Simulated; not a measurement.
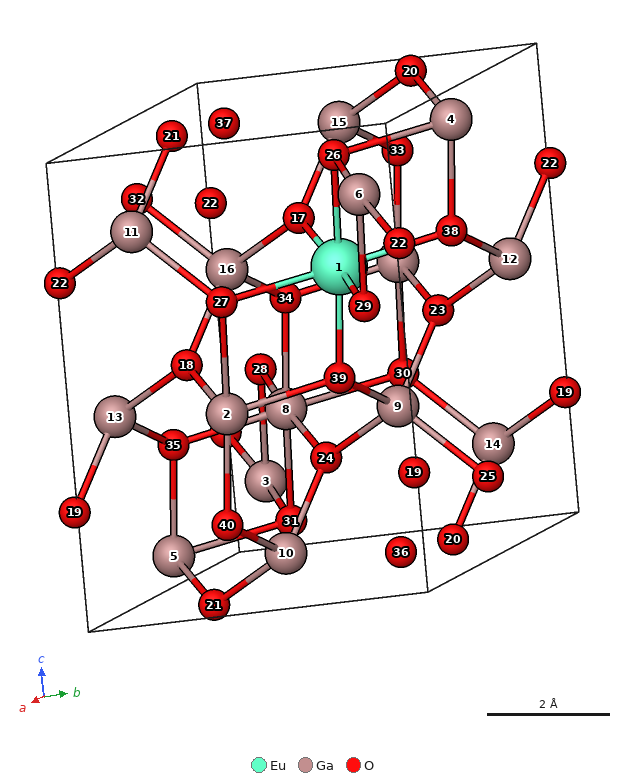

Figure 1. The structure as given in the input (ball-and-stick view of the cell of the calculation, seen slightly off an axis; atoms are numbered from 1 in the order of the input). An atom can appear more than once, as a periodic image.

# Single-point calculation of EuGa15O24 (part 1 of 2)

- system: EuGa15O24 (defect cell, 40 atoms in the cell)
- method: DFT PBE+U, scalar-relativistic, plane waves, PAW, Ueff = 6 eV on Eu f, spin-polarised

The structure derives from a Materials Project entry. It belongs to a series of runs on one base structure; here: search for the state of the open shells. Figures and captions count atoms from 1; the log counts them from 0 in places.

Input file:
```yaml
crystal:
  lattice:
    - [-4.8290928629, -1.5416333702, -5.7151521777]
    - [-6.2270640114, 4.6249001107, -0.0062293263]
    - [1.3979711485, 6.166533481, -5.7089228515]
  atoms:
    - { symbol: Eu, position: [0.6509655799, 0.6660407055, 0.6632108658], spin: 6.0 }
    - { symbol: Ga, position: [0.9009655799, 0.4160407055, 0.4132108658] }
    - { symbol: Ga, position: [0.1509655799, 0.1660407055, 0.1632108658] }
    - { symbol: Ga, position: [0.4009655799, 0.9160407055, 0.9132108658] }
    - { symbol: Ga, position: [0.5990344201, 0.0839592945, 0.0867891342] }
    - { symbol: Ga, position: [0.8490344201, 0.8339592945, 0.8367891342] }
    - { symbol: Ga, position: [0.0990344201, 0.5839592945, 0.5867891342] }
    - { symbol: Ga, position: [0.3490344201, 0.3339592945, 0.3367891342] }
    - { symbol: Ga, position: [0.4648084014, 0.715043681, 0.3299193396] }
    - { symbol: Ga, position: [0.7148084014, 0.465043681, 0.0799193396] }
    - { symbol: Ga, position: [0.9648084014, 0.215043681, 0.8299193396] }
    - { symbol: Ga, position: [0.2148084014, 0.965043681, 0.5799193396] }
    - { symbol: Ga, position: [0.7851915986, 0.034956319, 0.4200806604] }
    - { symbol: Ga, position: [0.0351915986, 0.784956319, 0.1700806604] }
    - { symbol: Ga, position: [0.2851915986, 0.534956319, 0.9200806604] }
    - { symbol: Ga, position: [0.5351915986, 0.284956319, 0.6700806604] }
    - { symbol: O, position: [0.5003632193, 0.4916869295, 0.7563256077] }
    - { symbol: O, position: [0.7503632193, 0.2416869295, 0.5063256077] }
    - { symbol: O, position: [0.0003632193, 0.9916869295, 0.2563256077] }
    - { symbol: O, position: [0.2503632193, 0.7416869295, 0.0063256077] }
    - { symbol: O, position: [0.7496367807, 0.2583130705, 0.9936743923] }
    - { symbol: O, position: [0.9996367807, 0.0083130705, 0.7436743923] }
    - { symbol: O, position: [0.2496367807, 0.7583130705, 0.4936743923] }
    - { symbol: O, position: [0.4996367807, 0.5083130705, 0.2436743923] }
    - { symbol: O, position: [0.412440262, 0.9349517816, 0.1518962293] }
    - { symbol: O, position: [0.662440262, 0.6849517816, 0.9018962293] }
    - { symbol: O, position: [0.912440262, 0.4349517816, 0.6518962293] }
    - { symbol: O, position: [0.162440262, 0.1849517816, 0.4018962293] }
    - { symbol: O, position: [0.837559738, 0.8150482184, 0.5981037707] }
    - { symbol: O, position: [0.087559738, 0.5650482184, 0.3481037707] }
    - { symbol: O, position: [0.337559738, 0.3150482184, 0.0981037707] }
    - { symbol: O, position: [0.587559738, 0.0650482184, 0.8481037707] }
    - { symbol: O, position: [0.0727681926, 0.6002147925, 0.8180309538] }
    - { symbol: O, position: [0.3227681926, 0.3502147925, 0.5680309538] }
    - { symbol: O, position: [0.5727681926, 0.1002147925, 0.3180309538] }
    - { symbol: O, position: [0.8227681926, 0.8502147925, 0.0680309538] }
    - { symbol: O, position: [0.1772318074, 0.1497852075, 0.9319690462] }
    - { symbol: O, position: [0.4272318074, 0.8997852075, 0.6819690462] }
    - { symbol: O, position: [0.6772318074, 0.6497852075, 0.4319690462] }
    - { symbol: O, position: [0.9272318074, 0.3997852075, 0.1819690462] }
  host:
    lattice:
      - [6.2270640114, -1.5416333702, 0.0062293263]
      - [6.2270640114, 1.5416333702, 0.0062293263]
      - [-1.3979711485, 0.0, 5.7089228515]
    atoms:
      - { symbol: Ga, position: [0.3414968573, 0.3414968573, 0.6858235543] }
      - { symbol: Ga, position: [0.6585031427, 0.6585031427, 0.3141764457] }
      - { symbol: Ga, position: [0.9100739588, 0.9100739588, 0.205272259] }
      - { symbol: Ga, position: [0.0899260412, 0.0899260412, 0.794727741] }
      - { symbol: O, position: [0.5039749256, 0.5039749256, 0.743311173] }
      - { symbol: O, position: [0.4960250744, 0.4960250744, 0.256688827] }
      - { symbol: O, position: [0.8263039782, 0.8263039782, 0.4356635088] }
      - { symbol: O, position: [0.1736960218, 0.1736960218, 0.5643364912] }
      - { symbol: O, position: [0.1635085074, 0.1635085074, 0.1092008536] }
      - { symbol: O, position: [0.8364914926, 0.8364914926, 0.8907991464] }
basis:
  ecutwfc: 420
  xc_grid: 2
kpoints:
  mp_grid: { grid: [1, 1, 1], shift: [0.0, 0.0, 0.0] }
hamiltonian:
  xc: pbe
  hubbard: { sites: [{ species: Eu, l: f, u_eff: 6.0 }] }
scf:
  occupations: { method: gaussian, width: 0.02 }
output:
  forces: true
  stress: false
  eigenvalues: true
  populations: true
  hubbard: { sites: [{ species: Eu, l: f }] }
magnetization:
  spin_polarized: true
```

Launch command:
```bash
dft run input.yaml --threads 8 --pin off --max-ram 16384MiB --backend cpu --events-out ev --progress --plain --runs-dir out
```

Log:
```
Eu: projections on atomic orbitals take those of the free atom [Kr 4d10] 4f7 5s2 5p6 5d0 6s2, of charge +0.00 (hamiltonian.pseudopotentials.projection_atoms); the dataset's partial waves leave at most 1.0e-3 of an orbital's norm unspanned inside its sphere
Ga: projections on atomic orbitals take those of the free atom [Ar] 3d10 4s2 4p1, of charge +0.00 (hamiltonian.pseudopotentials.projection_atoms); the dataset's partial waves leave at most 1.1e-6 of an orbital's norm unspanned inside its sphere
O: projections on atomic orbitals take those of the free atom [He] 2s2 2p4, of charge +0.00 (hamiltonian.pseudopotentials.projection_atoms); the dataset's partial waves leave at most 1.9e-8 of an orbital's norm unspanned inside its sphere
Engine: dft, aarch64-unknown-linux-gnu
Pseudopotentials: kind: paw
Pseudopotential: Eu, paw, valence charge 17, recommended cutoff 420 eV (normal), Eu.paw
Pseudopotential: Ga, paw, valence charge 13, recommended cutoff 420 eV (normal), Ga.paw
Pseudopotential: O, paw, valence charge 6, recommended cutoff 420 eV (normal), O.paw
Functional definition: PBE
  parameter kappa = 0.804
  parameter beta = 0.06672455060314922
  exchange = pbe_x(kappa = kappa, mu = beta*pi^2/3)
  correlation = pbe_c(beta = beta)
Crystal: 40 atoms, lattice volume = 438.546 Å³
Basis set: ecut = 420 eV, 8573 PW (Γ), exchange–correlation on 108×108×120 points (8 copies of the dense FFT grid, shifted against one another)
Bands: 221, of which v1, the nominal top of the filled ones, is band 178 counted from 1 (177 counted from 0)
Symmetry: 1 space group operations
Space group: P1 (ITA 1), of the structure as read, at distance tolerance 7.6e-5 Å
Magnetic group: BNS 1.1 (UNI 1), of the structure as read, at distance tolerance 7.6e-5 Å
k-points: 1
Non-local potential: Eu, projectors of the file, l = 0: 3, l = 1: 2, l = 2: 2, l = 3: 3
Non-local potential: Ga, projectors of the file, l = 0: 2, l = 1: 2, l = 2: 3, l = 3: 1
Non-local potential: O, projectors of the file, l = 0: 2, l = 1: 2, l = 2: 1
PAW form: soft (Blöchl's): semilocal exchange-correlation on the pseudo side does not see the compensation charge
PAW one-centre angular grid: Eu, 590 points (default); XC on 64 Gauss nodes
PAW one-centre angular grid: Ga, 590 points (default); XC on 64 Gauss nodes
PAW one-centre angular grid: O, 110 points (default); XC on 64 Gauss nodes
Initial density: superposition of atomic densities (chi_scale 0.1, normalization cell, long waves kept (reshape's long-wave potential 0.49 eV rms))
Starting moments: Σ|m| = 6 μB on 1 of 40 sites
Initial wavefunctions: pseudopotential atomic-orbital guess
Functional: x = pbe(κ = 0.804, μ = 0.2195149727645171), c = pbe(β = 0.06672455060314922)
SCF iter   1: F=—  HF=-79148.907580 eV  |F-HF|=—  |Δ(HF+E_count)|=         —  Δρ=9.96e-2 (↑6.35e-2 ↓9.96e-2)  dr2=8.03e1  dr2_m=6.18e0  M=4.000 μB ∫|m|=4.802 μB  β_m=0.30  ethr=3.10e-3  ⟨swp⟩=6.0  Hψ=1866  notcnv=0  defer=2
preconditioner: auto → Resta (q_TF=auto, 2.635 Å⁻¹)  ε∞=4.3  [insulator: Δε(μ)=0.337 eV  Ē_g=18.441 eV  σ=0.020 eV  W_gap=1.00  n_scr=134 (ndim 8)  ℏωp=33.4 eV  f_vac=0.000  D(μ)=0.00/eV (n_scr^D=0)  ε∞_Penn≈4.3]
spin=Collinear: Resta preconditioning applied to the charge; magnetization (m = ρ↑ − ρ↓) channel mixes plain (no charge-response kernel on spin).
SCF iter   2: F=—  HF=-79146.854009 eV  |F-HF|=—  |Δ(HF+E_count)|=    2.05e0  Δρ=1.28e-1 (↑1.28e-1 ↓5.84e-2)  dr2=4.21e1  dr2_m=2.83e1  M=6.011 μB ∫|m|=7.690 μB  β_m=1.00  ethr=3.10e-3  ⟨swp⟩=4.5  Hψ=992  notcnv=0  defer=72
SCF iter   3: F=—  HF=-79137.782755 eV  |F-HF|=—  |Δ(HF+E_count)|=    9.07e0  Δρ=3.54e-2 (↑3.54e-2 ↓3.01e-2)  dr2=7.84e0  dr2_m=1.05e0  M=6.000 μB ∫|m|=6.667 μB  β_m=1.00  ethr=3.10e-3  ⟨swp⟩=4.5  Hψ=1109  notcnv=0  defer=73
SCF iter   4: F=—  HF=-79140.395051 eV  |F-HF|=—  |Δ(HF+E_count)|=    2.61e0  Δρ=9.97e-2 (↑9.97e-2 ↓8.01e-3)  dr2=5.42e1  dr2_m=9.40e0  M=4.000 μB ∫|m|=4.598 μB  β_m=0.30  ethr=2.20e-3  ⟨swp⟩=5.5  Hψ=833  notcnv=0  defer=73
SCF iter   5: F=—  HF=-79137.159858 eV  |F-HF|=—  |Δ(HF+E_count)|=    3.24e0  Δρ=1.60e-2 (↑1.60e-2 ↓1.02e-2)  dr2=6.79e-1  dr2_m=4.95e-1  M=6.000 μB ∫|m|=6.355 μB  β_m=1.00  ethr=2.20e-3  ⟨swp⟩=4.0  Hψ=899  notcnv=0  defer=71
SCF iter   6: F=—  HF=-79138.413547 eV  |F-HF|=—  |Δ(HF+E_count)|=    1.25e0  Δρ=1.20e-2 (↑1.20e-2 ↓3.11e-3)  dr2=9.10e-1  dr2_m=1.01e-1  M=6.000 μB ∫|m|=6.376 μB  β_m=1.00  ethr=1.91e-4  ⟨swp⟩=3.5  Hψ=827  notcnv=0  defer=71
SCF iter   7: F=—  HF=-79139.293828 eV  |F-HF|=—  |Δ(HF+E_count)|=   8.80e-1  Δρ=7.10e-3 (↑7.10e-3 ↓2.19e-3)  dr2=3.35e-1  dr2_m=3.85e-2  M=6.000 μB ∫|m|=6.269 μB  β_m=0.30  ethr=1.91e-4  ⟨swp⟩=3.5  Hψ=820  notcnv=0  defer=71
Mixer restart at iter 7: flushing history
spin-set hold released at iteration 7 (site moments contracting): the magnetisation degrees of freedom join the quasi-Newton model from the next iteration; the mixer history was flushed
SCF iter   8: F=—  HF=-79139.662207 eV  |F-HF|=—  |Δ(HF+E_count)|=   3.68e-1  Δρ=2.73e-3 (↑2.73e-3 ↓1.58e-3)  dr2=5.93e-2  dr2_m=5.47e-3  M=6.000 μB ∫|m|=6.203 μB  β_m=0.51  ethr=9.41e-5  ⟨swp⟩=3.5  Hψ=754  notcnv=0  defer=71
SCF iter   9: F=—  HF=-79140.103029 eV  |F-HF|=—  |Δ(HF+E_count)|=   4.41e-1  Δρ=1.20e-3 (↑1.03e-3 ↓1.20e-3)  dr2=1.20e-2  dr2_m=1.19e-3  M=6.000 μB ∫|m|=6.144 μB  β_m=0.55  ethr=1.66e-5  ⟨swp⟩=3.0  Hψ=819  notcnv=0  defer=71
SCF iter  10: F=—  HF=-79140.141056 eV  |F-HF|=—  |Δ(HF+E_count)|=   3.80e-2  Δρ=7.68e-4 (↑7.68e-4 ↓3.52e-4)  dr2=1.89e-3  dr2_m=9.45e-4  M=6.000 μB ∫|m|=6.118 μB  β_m=0.70  ethr=3.37e-6  ⟨swp⟩=3.0  Hψ=749  notcnv=0  defer=71
SCF iter  11: F=—  HF=-79140.143715 eV  |F-HF|=—  |Δ(HF+E_count)|=   2.66e-3  Δρ=4.33e-4 (↑4.33e-4 ↓3.06e-4)  dr2=1.22e-3  dr2_m=1.98e-4  M=6.000 μB ∫|m|=6.112 μB  β_m=0.77  ethr=5.31e-7  ⟨swp⟩=2.5  Hψ=730  notcnv=0  defer=71
SCF iter  12: F=—  HF=-79140.144573 eV  |F-HF|=—  |Δ(HF+E_count)|=   8.58e-4  Δρ=2.19e-4 (↑2.19e-4 ↓8.76e-5)  dr2=1.73e-4  dr2_m=5.13e-5  M=6.000 μB ∫|m|=6.109 μB  β_m=0.89  ethr=3.41e-7  ⟨swp⟩=2.0  Hψ=800  notcnv=0  defer=71
SCF iter  13: F=—  HF=-79140.145798 eV  |F-HF|=—  |Δ(HF+E_count)|=   1.23e-3  Δρ=2.11e-4 (↑2.11e-4 ↓1.18e-4)  dr2=2.50e-4  dr2_m=3.83e-5  M=6.000 μB ∫|m|=6.106 μB  β_m=0.94  ethr=4.85e-8  ⟨swp⟩=3.0  Hψ=1033  notcnv=0  defer=71
SCF iter  14: F=—  HF=-79140.146193 eV  |F-HF|=—  |Δ(HF+E_count)|=   3.95e-4  Δρ=1.62e-4 (↑1.62e-4 ↓9.05e-5)  dr2=2.01e-4  dr2_m=1.94e-5  M=6.000 μB ∫|m|=6.106 μB  β_m=0.96  ethr=4.85e-8  ⟨swp⟩=3.0  Hψ=731  notcnv=0  defer=71
SCF iter  15: F=—  HF=-79140.146349 eV  |F-HF|=—  |Δ(HF+E_count)|=   1.56e-4  Δρ=5.93e-5 (↑5.93e-5 ↓5.01e-5)  dr2=3.71e-5  dr2_m=1.28e-6  M=6.000 μB ∫|m|=6.107 μB  β_m=0.98  ethr=4.85e-8  ⟨swp⟩=2.0  Hψ=729  notcnv=0  defer=71
SCF iter  16: F=—  HF=-79140.147106 eV  |F-HF|=—  |Δ(HF+E_count)|=   7.57e-4  Δρ=6.00e-5 (↑6.00e-5 ↓5.42e-5)  dr2=3.79e-5  dr2_m=7.73e-7  M=6.000 μB ∫|m|=6.107 μB  β_m=0.99  ethr=1.04e-8  ⟨swp⟩=2.5  Hψ=762  notcnv=0  defer=71
SCF iter  17: F=—  HF=-79140.147202 eV  |F-HF|=—  |Δ(HF+E_count)|=   9.52e-5  Δρ=4.50e-5 (↑4.50e-5 ↓3.26e-5)  dr2=1.55e-5  dr2_m=9.13e-7  M=6.000 μB ∫|m|=6.107 μB  β_m=1.00  ethr=1.04e-8  ⟨swp⟩=2.0  Hψ=727  notcnv=0  defer=71
SCF iter  18: F=—  HF=-79140.147391 eV  |F-HF|=—  |Δ(HF+E_count)|=   1.89e-4  Δρ=3.19e-5 (↑3.19e-5 ↓1.90e-5)  dr2=5.56e-6  dr2_m=7.00e-7  M=6.000 μB ∫|m|=6.107 μB  β_m=1.00  ethr=4.37e-9  ⟨swp⟩=2.5  Hψ=735  notcnv=0  defer=71
SCF iter  19: F=—  HF=-79140.147484 eV  |F-HF|=—  |Δ(HF+E_count)|=   9.30e-5  Δρ=2.43e-5 (↑2.43e-5 ↓1.17e-5)  dr2=2.36e-6  dr2_m=4.75e-7  M=6.000 μB ∫|m|=6.107 μB  β_m=0.23  ethr=1.56e-9  ⟨swp⟩=3.0  Hψ=734  notcnv=0  defer=71
SCF iter  20: F=—  HF=-79140.147599 eV  |F-HF|=—  |Δ(HF+E_count)|=   1.16e-4  Δρ=2.14e-5 (↑2.14e-5 ↓4.21e-6)  dr2=8.68e-7  dr2_m=4.54e-7  M=6.000 μB ∫|m|=6.107 μB  β_m=0.20  ethr=6.64e-10  ⟨swp⟩=3.0  Hψ=811  notcnv=0  defer=71
SCF iter  21: F=—  HF=-79140.147811 eV  |F-HF|=—  |Δ(HF+E_count)|=   2.12e-4  Δρ=1.99e-5 (↑1.99e-5 ↓5.24e-6)  dr2=8.38e-7  dr2_m=3.94e-7  M=6.000 μB ∫|m|=6.107 μB  β_m=0.45  ethr=2.44e-10  ⟨swp⟩=4.0  Hψ=1107  notcnv=0  defer=71
SCF iter  22: F=—  HF=-79140.148152 eV  |F-HF|=—  |Δ(HF+E_count)|=   3.41e-4  Δρ=2.51e-5 (↑2.51e-5 ↓5.18e-6)  dr2=1.40e-6  dr2_m=6.45e-7  M=6.000 μB ∫|m|=6.107 μB  β_m=1.00  ethr=2.35e-10  ⟨swp⟩=4.5  Hψ=1297  notcnv=0  defer=71
SCF iter  23: F=—  HF=-79140.148277 eV  |F-HF|=—  |Δ(HF+E_count)|=   1.24e-4  Δρ=3.44e-5 (↑3.44e-5 ↓7.64e-6)  dr2=2.24e-6  dr2_m=1.26e-6  M=6.000 μB ∫|m|=6.107 μB  β_m=0.85  ethr=2.35e-10  ⟨swp⟩=4.0  Hψ=1132  notcnv=0  defer=71
SCF iter  24: F=—  HF=-79140.148325 eV  |F-HF|=—  |Δ(HF+E_count)|=   4.77e-5  Δρ=8.63e-5 (↑8.63e-5 ↓1.93e-5)  dr2=1.43e-5  dr2_m=7.55e-6  M=6.000 μB ∫|m|=6.106 μB  β_m=0.33  ethr=2.35e-10  ⟨swp⟩=4.5  Hψ=1297  notcnv=0  defer=71  recentre
SCF iter  25: F=—  HF=-79140.148409 eV  |F-HF|=—  |Δ(HF+E_count)|=   8.43e-5  Δρ=2.61e-5 (↑2.61e-5 ↓4.91e-6)  dr2=8.66e-7  dr2_m=8.22e-7  M=6.000 μB ∫|m|=6.107 μB  β_m=0.87  ethr=2.35e-10  ⟨swp⟩=4.0  Hψ=1090  notcnv=0  defer=71
SCF iter  26: F=—  HF=-79140.148466 eV  |F-HF|=—  |Δ(HF+E_count)|=   5.75e-5  Δρ=5.40e-6 (↑5.40e-6 ↓3.97e-6)  dr2=2.21e-7  dr2_m=1.46e-8  M=6.000 μB ∫|m|=6.107 μB  β_m=0.93  ethr=2.35e-10  ⟨swp⟩=4.0  Hψ=1244  notcnv=0  defer=71
SCF iter  27: F=—  HF=-79140.148468 eV  |F-HF|=—  |Δ(HF+E_count)|=   2.07e-6  Δρ=6.45e-6 (↑6.45e-6 ↓4.50e-6)  dr2=3.21e-7  dr2_m=2.09e-8  M=6.000 μB ∫|m|=6.107 μB  β_m=0.97  ethr=6.21e-11  ⟨swp⟩=3.5  Hψ=1062  notcnv=0  defer=71
SCF iter  28: F=—  HF=-79140.148469 eV  |F-HF|=—  |Δ(HF+E_count)|=   2.30e-7  Δρ=6.56e-6 (↑6.56e-6 ↓2.69e-6)  dr2=1.20e-7  dr2_m=4.09e-8  M=6.000 μB ∫|m|=6.107 μB  β_m=0.98  ethr=6.21e-11  ⟨swp⟩=3.0  Hψ=734  notcnv=0  defer=71
SCF iter  29: F=—  HF=-79140.148470 eV  |F-HF|=—  |Δ(HF+E_count)|=   1.17e-6  Δρ=3.80e-6 (↑3.80e-6 ↓2.77e-6)  dr2=1.12e-7  dr2_m=7.34e-9  M=6.000 μB ∫|m|=6.107 μB  β_m=0.99  ethr=2.81e-11  ⟨swp⟩=15.0  Hψ=3053  notcnv=0
SCF iter  30: F=—  HF=-79140.148470 eV  |F-HF|=—  |Δ(HF+E_count)|=   5.49e-7  Δρ=4.32e-6 (↑4.32e-6 ↓3.07e-6)  dr2=1.29e-7  dr2_m=1.01e-8  M=6.000 μB ∫|m|=6.107 μB  β_m=1.00  ethr=3.15e-11  ⟨swp⟩=2.5  Hψ=750  notcnv=0
SCF iter  31: F=—  HF=-79140.148471 eV  |F-HF|=—  |Δ(HF+E_count)|=   7.84e-7  Δρ=2.54e-6 (↑2.54e-6 ↓1.75e-6)  dr2=4.60e-8  dr2_m=3.90e-9  M=6.000 μB ∫|m|=6.107 μB  β_m=1.00  ethr=2.81e-11  ⟨swp⟩=3.0  Hψ=1631  notcnv=0
SCF iter  32: F=-79140.148471 eV  HF=-79140.148471 eV  |F-HF|=2.43e-8  |Δ(HF+E_count)|=   1.41e-7  Δρ=2.34e-6 (↑2.34e-6 ↓1.67e-6)  dr2=4.08e-8  dr2_m=3.03e-9  M=6.000 μB ∫|m|=6.107 μB  ethr=1.29e-11  ⟨swp⟩=3.5  Hψ=1314  notcnv=0
SCF 1 converged in 32 iterations: F = -79140.148471 eV  dr2 = 4.08e-8
  greatest PAW one-centre occupation: 1.001 electrons in one spin orbital (limit 2), on the Eu atom at site 0 (counted from 0), in its partial waves of l = 0
Initial density: read from a saved state, or passed on in memory by an earlier SCF of this step, an earlier step, the calling program or the single point that the run made first
Starting moments: Σ|m| = 6 μB on 1 of 40 sites; this step starts from the density that it was given
iter 1 solved again at ethr=1.75e-11 eV; its pass at ethr=2.81e-7 eV (dr2=6.23e-8 eV) is discarded
```

Cost: the PBE+U single point behind this (40 atoms in its input) took 20 s of wall time on 8 threads of Arm Neoverse V2, with a peak memory of 1 GiB. The machine was shared with other jobs. The program was a development build.
